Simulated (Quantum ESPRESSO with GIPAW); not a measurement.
# NMR shieldings of Li₂S by Wu-Cohen, PBEsol and PBE

Li₂S, cubic, space group Fm3̄m (No. 225). Shieldings were computed by the GIPAW method with Wu-Cohen, PBEsol and PBE in Quantum ESPRESSO, after the atoms had been relaxed in the given cell. Atoms, cutoff and mesh are the same in all of them. The shieldings leave out the macroscopic shape term, which is the same for all sites.

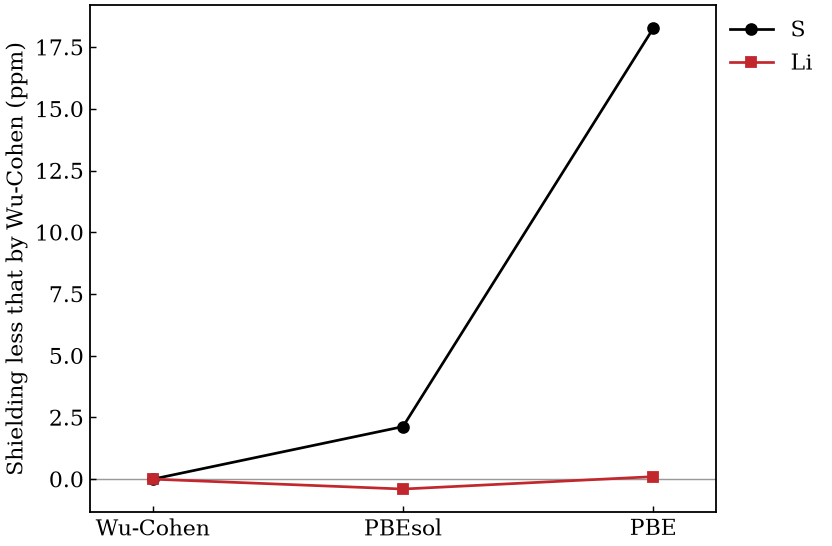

| site | neighbours | Wu-Cohen (ppm) | PBEsol (ppm) | PBE (ppm) |
| --- | --- | --- | --- | --- |
| S | eight Li at 2.46 Å | 777.0 | 779.1 | 795.3 |
| Li | four S at 2.46 Å | 77.07 | 76.67 | 77.17 |

S answers more to the functional: its shielding spans 18.3 ppm, that of Li only 0.50 ppm. Shieldings of different functionals shouldn't be mixed: a shift needs its reference from the same one.

Wall times in the study that this comes from, which may hold more runs than are used here (Li2S, 3 atoms, k-mesh 6×6×6, cutoff 55 Ry), all on 2 MPI ranks of Arm Neoverse N1, shared host:

| program | run | level | wall time |
| --- | --- | --- | --- |
| Quantum ESPRESSO's pw.x | SCF | PBE | 18 s |
| Quantum ESPRESSO's gipaw.x | NMR shieldings | PBE | 94 s |
| Quantum ESPRESSO's pw.x | SCF | PBEsol | 19 s |
| Quantum ESPRESSO's gipaw.x | NMR shieldings | PBEsol | 92 s |
| Quantum ESPRESSO's pw.x | SCF | Wu-Cohen | 15 s |
| Quantum ESPRESSO's gipaw.x | NMR shieldings | Wu-Cohen | 91 s |

Each time is that of one step. Some steps read the files of earlier runs, which need not all be listed here.

[This study's Quantum ESPRESSO runs used a patched development version (8.0dev).]
